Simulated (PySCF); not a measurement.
# 1-pentyne: NMR shifts and electronic excitations at several levels of theory, part 3 of 3

PySCF 2.14.0. Atoms count from 0. Earlier steps stand in the parts before.

## 12. TDDFT and polarisability: PBE0/def2-SVPD

What the job is given:

```
{"job": {"kind": "uv", "xc": "PBE0", "basis": "def2-SVPD", "ip": true}, "charge": 0, "multiplicity": 1}
C      3.017071     0.071786    -0.368433
C      1.837678    -0.198215    -0.424633
C      0.413068    -0.500428    -0.471262
C     -0.436389     0.408233     0.422363
C     -1.917307     0.081036     0.339931
H      4.063332     0.310524    -0.325812
H      0.063421    -0.424060    -1.516475
H      0.258846    -1.555132    -0.181342
H     -0.082975     0.316309     1.462402
H     -0.260399     1.457497     0.133826
H     -2.117007    -0.957870     0.648392
H     -2.510740     0.740327     0.990810
H     -2.297977     0.197871    -0.687557
```

Level: TDDFT PBE0/def2-SVPD, vertical, gas phase, core orbitals frozen in the response.

Output:

```text
coarse grid: 10392 points
cycle   1  E = -194.8334504375  dE =  3.226e-01  |g| = 3.607e-01  |ddm| = 7.371e+00
cycle   2  E = -194.8386249174  dE = -5.174e-03  |g| = 3.391e-01  |ddm| = 1.865e+00
cycle   3  E = -194.8704516240  dE = -3.183e-02  |g| = 3.233e-02  |ddm| = 6.365e-01
cycle   4  E = -194.8706043649  dE = -1.527e-04  |g| = 2.103e-02  |ddm| = 9.503e-02
cycle   5  E = -194.8706984044  dE = -9.404e-05  |g| = 9.128e-03  |ddm| = 4.190e-02
cycle   6  E = -194.8707179043  dE = -1.950e-05  |g| = 2.298e-03  |ddm| = 1.309e-02
cycle   7  E = -194.8707193484  dE = -1.444e-06  |g| = 1.785e-04  |ddm| = 4.715e-03
final grid: 99016 points
cycle   8  E = -194.9019528887  dE = -2.653e-05  |g| = 6.214e-03  |ddm| = 1.332e-01
cycle   9  E = -194.9019501046  dE =  2.784e-06  |g| = 7.057e-03  |ddm| = 2.231e-02
cycle  10  E = -194.9019630486  dE = -1.294e-05  |g| = 1.404e-03  |ddm| = 9.740e-03
cycle  11  E = -194.9019635440  dE = -4.953e-07  |g| = 2.834e-04  |ddm| = 2.033e-03
cycle  12  E = -194.9019635628  dE = -1.884e-08  |g| = 7.876e-05  |ddm| = 6.260e-04
cycle  13  E = -194.9019635645  dE = -1.661e-09  |g| = 1.085e-05  |ddm| = 2.034e-04
cycle  14  E = -194.9019635645  dE = -2.728e-11  |g| = 2.301e-06  |ddm| = 2.786e-05
converged SCF energy = -194.9019635645

Static polarisability (au): isotropic 60.799, principal 48.427 51.800 82.170

Singlet excitations
state   eV       nm        f      main configurations
  1   6.5858    188.3   0.00000   H->L+2 0.45, H-1->L+1 0.28, H->L 0.22
  2   6.8564    180.8   0.00453   H->L+1 0.44, H-1->L+2 0.30, H-1->L 0.22
  3   6.8745    180.4   0.00020   H-1->L+1 0.69, H->L+2 0.15, H->L 0.13
  4   7.3594    168.5   0.01912   H->L 0.54, H->L+2 0.24, H->L+3 0.20
  5   7.3801    168.0   0.02664   H-1->L 0.64, H-1->L+3 0.16, H-1->L+2 0.14
  6   8.0014    155.0   0.02354   H->L+3 0.75, H->L 0.09
  7   8.0141    154.7   0.03393   H-1->L+3 0.79, H-1->L 0.10
  8   8.2858    149.6   0.01077   H->L+4 0.85
  9   8.3144    149.1   0.02352   H-1->L+4 0.83
 10   8.4976    145.9   0.00586   H->L+5 0.82, H->L+4 0.10

Triplet excitations (Tamm-Dancoff, eV): 5.2869 5.8281 5.8364 6.6188
Vertical ionisation energy (delta-SCF) = 9.9458 eV
```

It took 48 s on 1 thread of Arm Neoverse V1, shared host; peak memory 0.72 GiB.

In short: HOMO -7.64 eV, LUMO 0.67 eV; lowest singlet 6.59 eV.

## 13. Ultraviolet spectrum: BHandHLYP/def2-SVPD

The job, as its differences from that of step 12:

```diff
@@ -1,2 +1,2 @@
-{"job": {"kind": "uv", "xc": "PBE0", "basis": "def2-SVPD", "ip": true}, "charge": 0, "multiplicity": 1}
+{"job": {"kind": "uv", "xc": "BHandHLYP", "basis": "def2-SVPD", "ip": true}, "charge": 0, "multiplicity": 1}
 C      3.017071     0.071786    -0.368433
```

Method: TDDFT BHandHLYP/def2-SVPD, vertical, gas phase, core orbitals frozen in the response.

Output:

```text
coarse grid: 10392 points
cycle   1  E = -194.9610807023  dE =  4.595e-01  |g| = 2.950e-01  |ddm| = 7.316e+00
cycle   2  E = -194.9809081245  dE = -1.983e-02  |g| = 1.663e-01  |ddm| = 1.616e+00
cycle   3  E = -194.9877984282  dE = -6.890e-03  |g| = 4.890e-02  |ddm| = 4.206e-01
cycle   4  E = -194.9881443183  dE = -3.459e-04  |g| = 3.425e-02  |ddm| = 1.576e-01
cycle   5  E = -194.9884414853  dE = -2.972e-04  |g| = 3.384e-03  |ddm| = 6.426e-02
cycle   6  E = -194.9884441055  dE = -2.620e-06  |g| = 1.073e-03  |ddm| = 8.460e-03
final grid: 99016 points
cycle   7  E = -195.0165666223  dE = -1.573e-05  |g| = 2.593e-03  |ddm| = 7.517e-02
cycle   8  E = -195.0165667871  dE = -1.648e-07  |g| = 2.500e-03  |ddm| = 9.690e-03
cycle   9  E = -195.0165683888  dE = -1.602e-06  |g| = 4.912e-04  |ddm| = 3.547e-03
cycle  10  E = -195.0165684443  dE = -5.552e-08  |g| = 1.471e-04  |ddm| = 9.341e-04
cycle  11  E = -195.0165684499  dE = -5.535e-09  |g| = 2.613e-05  |ddm| = 3.073e-04
cycle  12  E = -195.0165684501  dE = -2.055e-10  |g| = 4.297e-06  |ddm| = 6.587e-05
converged SCF energy = -195.0165684501

Static polarisability (au): isotropic 59.590, principal 47.818 50.924 80.027

Singlet excitations
state   eV       nm        f      main configurations
  1   6.4433    192.4   0.00000   H->L+4 0.31, H-1->L+3 0.30, H->L+5 0.14
  2   6.7392    184.0   0.00191   H->L+3 0.42, H-1->L+4 0.25, H-1->L+5 0.11
  3   6.7493    183.7   0.00040   H-1->L+3 0.56, H->L+4 0.17
  4   7.6230    162.6   0.03264   H->L 0.59, H->L+1 0.32
  5   7.6580    161.9   0.04449   H-1->L 0.63, H-1->L+1 0.30
  6   8.4167    147.3   0.01352   H->L+5 0.37, H->L+1 0.37, H->L 0.12
  7   8.4305    147.1   0.02732   H-1->L+1 0.42, H-1->L+5 0.27, H-1->L 0.15
  8   8.7870    141.1   0.00027   H-1->L+2 0.49, H-1->L+1 0.16, H-1->L+5 0.15
  9   8.7959    141.0   0.00006   H->L+2 0.52, H->L+1 0.18, H->L 0.13
 10   8.9078    139.2   0.03046   H->L+4 0.31, H->L+5 0.26, H->L+2 0.18

Triplet excitations (Tamm-Dancoff, eV): 5.2543 5.8175 5.8226 6.5376
Vertical ionisation energy (delta-SCF) = 9.8901 eV
```

Run time: 44 s. Hardware: 1 thread of Arm Neoverse V1, shared host; peak memory 0.72 GiB.

This run: HOMO -8.73 eV, LUMO 1.17 eV; lowest singlet 6.44 eV.

## 14. TDDFT and polarisability: CAM-B3LYP/def2-SVPD

The job, as its differences from that of step 13:

```diff
@@ -1,2 +1,2 @@
-{"job": {"kind": "uv", "xc": "BHandHLYP", "basis": "def2-SVPD", "ip": true}, "charge": 0, "multiplicity": 1}
+{"job": {"kind": "uv", "xc": "CAM-B3LYP", "basis": "def2-SVPD", "ip": true}, "charge": 0, "multiplicity": 1}
 C      3.017071     0.071786    -0.368433
```

Level: TDDFT CAM-B3LYP/def2-SVPD, vertical, gas phase, core orbitals frozen in the response.

Output:

```text
coarse grid: 10392 points
cycle   1  E = -194.9563451754  dE =  4.367e-01  |g| = 2.948e-01  |ddm| = 8.588e+00
cycle   2  E = -194.9716545436  dE = -1.531e-02  |g| = 1.987e-01  |ddm| = 1.654e+00
cycle   3  E = -194.9815880014  dE = -9.933e-03  |g| = 4.361e-02  |ddm| = 4.630e-01
cycle   4  E = -194.9817965138  dE = -2.085e-04  |g| = 3.424e-02  |ddm| = 1.515e-01
cycle   5  E = -194.9820829552  dE = -2.864e-04  |g| = 4.324e-03  |ddm| = 8.028e-02
cycle   6  E = -194.9820872722  dE = -4.317e-06  |g| = 1.204e-03  |ddm| = 1.117e-02
final grid: 99016 points
cycle   7  E = -195.0253405178  dE = -2.610e-05  |g| = 3.282e-03  |ddm| = 7.754e-02
cycle   8  E = -195.0253405282  dE = -1.041e-08  |g| = 3.341e-03  |ddm| = 1.131e-02
cycle   9  E = -195.0253433298  dE = -2.802e-06  |g| = 6.314e-04  |ddm| = 4.739e-03
cycle  10  E = -195.0253434181  dE = -8.831e-08  |g| = 1.904e-04  |ddm| = 1.239e-03
cycle  11  E = -195.0253434271  dE = -8.973e-09  |g| = 3.642e-05  |ddm| = 3.975e-04
cycle  12  E = -195.0253434274  dE = -3.793e-10  |g| = 5.252e-06  |ddm| = 8.855e-05
converged SCF energy = -195.0253434274

Static polarisability (au): isotropic 60.483, principal 48.565 51.737 81.145

Singlet excitations
state   eV       nm        f      main configurations
  1   6.5164    190.3   0.00000   H->L+4 0.31, H-1->L+3 0.28, H->L+2 0.19
  2   6.7850    182.7   0.00236   H->L+3 0.43, H-1->L+4 0.23, H-1->L+2 0.14
  3   6.7988    182.4   0.00036   H-1->L+3 0.61, H->L+4 0.14, H->L+2 0.09
  4   7.4757    165.8   0.03173   H->L 0.55, H->L+1 0.34
  5   7.5159    165.0   0.04264   H-1->L 0.60, H-1->L+1 0.32
  6   8.3207    149.0   0.01544   H->L+5 0.44, H->L+1 0.32, H->L+2 0.11
  7   8.3418    148.6   0.03141   H-1->L+1 0.38, H-1->L+5 0.34, H-1->L 0.14
  8   8.7016    142.5   0.00021   H-1->L+2 0.47, H-1->L+4 0.14, H-1->L+1 0.13
  9   8.7068    142.4   0.00201   H->L+2 0.49, H->L+4 0.18, H->L+1 0.12
 10   8.8218    140.5   0.03018   H->L+5 0.34, H->L+4 0.21, H->L+1 0.10

Triplet excitations (Tamm-Dancoff, eV): 5.3582 5.8685 5.8747 6.5614
Vertical ionisation energy (delta-SCF) = 10.0889 eV
```

It took 50 s on 1 thread of Arm Neoverse V1, shared host; peak memory 0.75 GiB.

Key values: HOMO -9.02 eV, LUMO 1.33 eV; lowest singlet 6.52 eV.

## 15. Comparing the runs: NMR shifts

Shifts (ppm) of some atoms, chosen among heavy atoms and hydrogens apart, means over like atoms, with basis size and wall time:

```tsv
run	C1	C0	C3	C2	C4	H6	H5	functions	time
PBE0/cc-pVDZ	81.0	68.4	26.9	23.5	16.5	1.95	1.55	110	7.7 s
PBE0/cc-pVTZ	86.7	71.2	26.8	23.4	15.9	2.09	1.58	262	26 s
PBE0/aug-cc-pVDZ	81.2	65.1	27.1	23.4	15.4	2.14	1.69	187	16 s
PBE0/IGLO-III	89.5	72.9	27.6	24.1	16.1	2.12	1.68	255	24 s
PBE0/pcSseg-0	90.1	80.5	24.5	22.1	17.5	1.86	2.02	61	3.5 s
measured	–	–	22.2	20.6	13.4	2.10	–	–	–
```

Measured: solution, not stated per compound (mostly CDCl3 or CCl4); Pretsch, Buehlmann, Badertscher, Structure Determination of Organic Compounds, 4th ed. (2009).

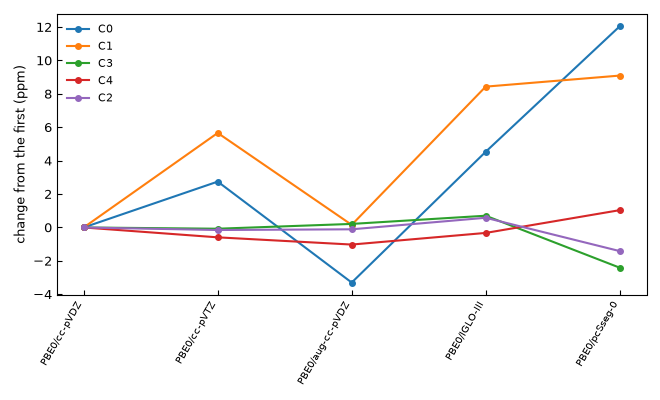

How five of the tabulated atoms move from run to run.

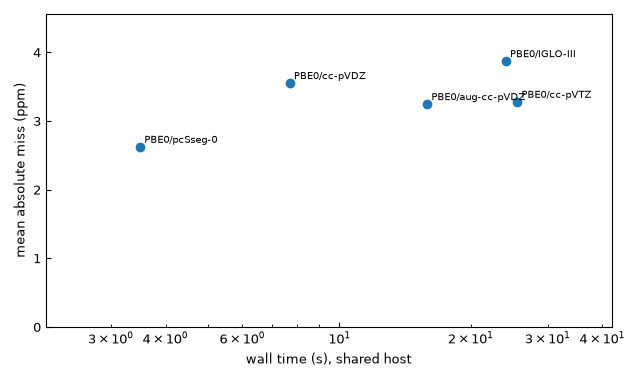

Cost against miss for the 3 measured ¹³C shifts.

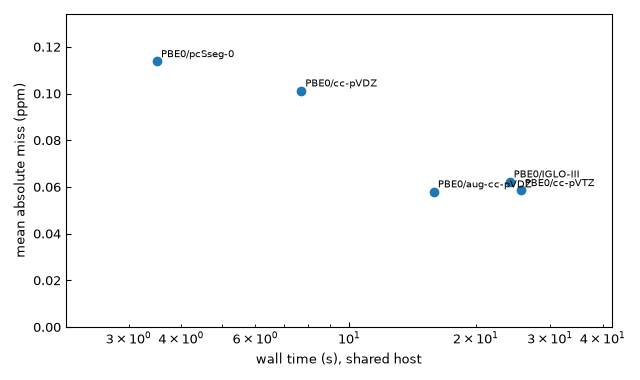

Cost against miss for the 3 measured ¹H shifts.

## 16. Side by side: electronic excitations

Excitations and ground-state properties, with basis size and wall time:

```tsv
run	lowest singlet (eV)	brightest (eV)	f	gap (eV)	α (Å³)	μ (D)	functions	time
HF/def2-SVPD	6.08	9.88	0.188	13.08	8.60	0.82	164	7.1 s
LDA/def2-SVPD	6.37	7.60	0.036	6.32	9.45	0.94	164	59 s
PBE/def2-SVPD	6.36	7.46	0.030	6.32	9.31	0.90	164	82 s
B3LYP/def2-SVPD	6.53	7.68	0.031	7.79	9.11	0.86	164	57 s
PBE0/def2-SVPD	6.59	8.01	0.034	8.32	9.01	0.88	164	48 s
BHandHLYP/def2-SVPD	6.44	7.66	0.044	9.90	8.83	0.84	164	44 s
CAM-B3LYP/def2-SVPD	6.52	7.52	0.043	10.35	8.96	0.85	164	50 s
```

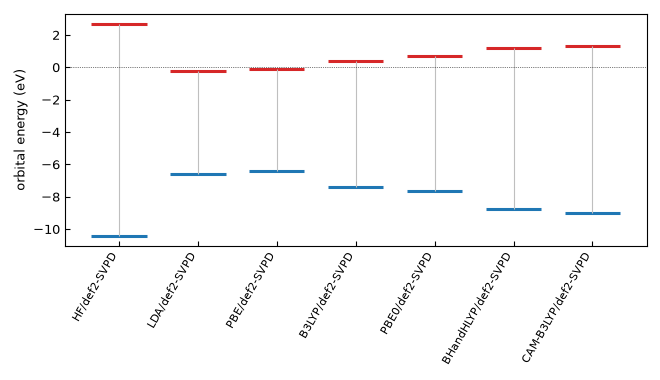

HOMO (blue) and LUMO (red) run by run.

Measured dipole: 0.85 D (gas; NIST CCCBDB Release 22 (SRD 101), experimental dipoles).

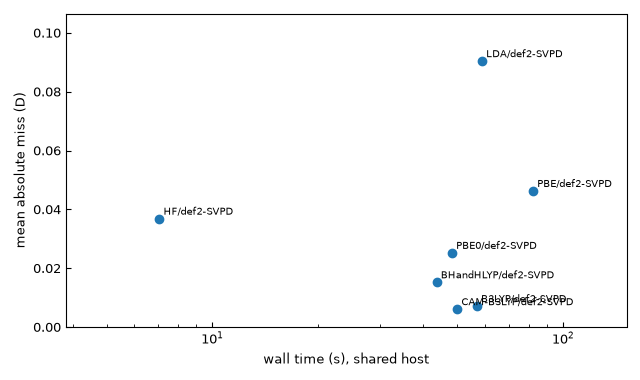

Cost against miss for the measured dipole.

## 17. Outcome

What follows sums up all 3 parts.

```
                                                             quantity                                                                                                      value
                                                          point group                                                                                                         Cs
                                 rotational constants (main isotopes)                                                                                      23.67, 2.22, 2.11 GHz
                                ¹³C shifts against TMS (PBE0/cc-pVDZ)                                                                           81.0, 68.4, 26.9, 23.5, 16.5 ppm
¹H shifts against TMS (PBE0/cc-pVDZ, means over atoms taken as alike)                                                                                 1.95, 1.55, 1.47, 0.84 ppm
                             measured, and computed on the same scale  C2 δ 20.6, 23.5; C3 δ 22.2, 26.9; C4 δ 13.4, 16.5; H6 δ 2.10, 1.95; H8 δ 1.50, 1.47; H10 δ 0.97, 0.84 ppm
                                        lowest singlet (HF/def2-SVPD)                                                                                6.08 eV (204 nm), f = 0.000
                             brightest single state of those computed                                                                                state 9, 9.88 eV, f = 0.188
                                                       lowest triplet                                                                                                    4.67 eV
                                    vertical ionisation energy (ΔSCF)                                                                                                    8.86 eV
                                             range of the shift of C0                                                                                           65.1 to 80.5 ppm
                                          range of the lowest singlet                                                                                            6.08 to 6.59 eV
```

**Reading.** Single values in the summary come from the first run of each kind that ended normally (PBE0/cc-pVDZ; HF/def2-SVPD), which need not be the best level. The start was shaken at random, so part of the energy gained undoes that. At PBE0/cc-pVDZ: The largest span, 272 ppm, is at C1, where the paramagnetic term is -133 ppm. 3 measured ¹³C shifts can be compared: mean absolute error 3.6 ppm, mean signed error +3.6 ppm. 3 measured ¹H shifts can be compared: mean absolute error 0.10 ppm, mean signed error -0.10 ppm. Vibration, temperature and solvent are missing from the calculation, and it holds one conformer, so part of the miss against the measured shifts is not the functional's. The lowest singlet, at 6.08 eV, is HOMO→LUMO+5 0.24, HOMO→LUMO+8 0.21 and is dark; of the 10 states computed, the strongest absorption comes from state 9 at 9.88 eV (the last state computed is bright too, and its partners may lie past the list). The lowest triplet lies 1.42 eV below the lowest singlet (triplets in Tamm-Dancoff, singlets in full TDDFT). At HF/def2-SVPD, the highest states lie near or above the ionisation energy, where they hang on the basis. The orbital energy would give 10.40 eV for ionisation, ΔSCF gives 8.86 eV. The dipole moment, 0.82 D, compares with 0.85 D measured (one conformer here). In ppm, C0 moves most: its shift spreads over 15.3 ppm, from 65.1 (PBE0/aug-cc-pVDZ) to 80.5 (PBE0/pcSseg-0). For the 3 measured ¹H shifts, PBE0/aug-cc-pVDZ misses least (0.06 ppm, 16 s) and PBE0/pcSseg-0 most (0.11 ppm, 3.5 s). For the measured dipole, CAM-B3LYP/def2-SVPD misses least (0.01 D, 50 s) and LDA/def2-SVPD most (0.09 D, 59 s); the quickest, HF/def2-SVPD, misses by 0.04 D in 7.1 s. One molecule ranks no method: errors cancel, and vibration and temperature are missing from all runs.
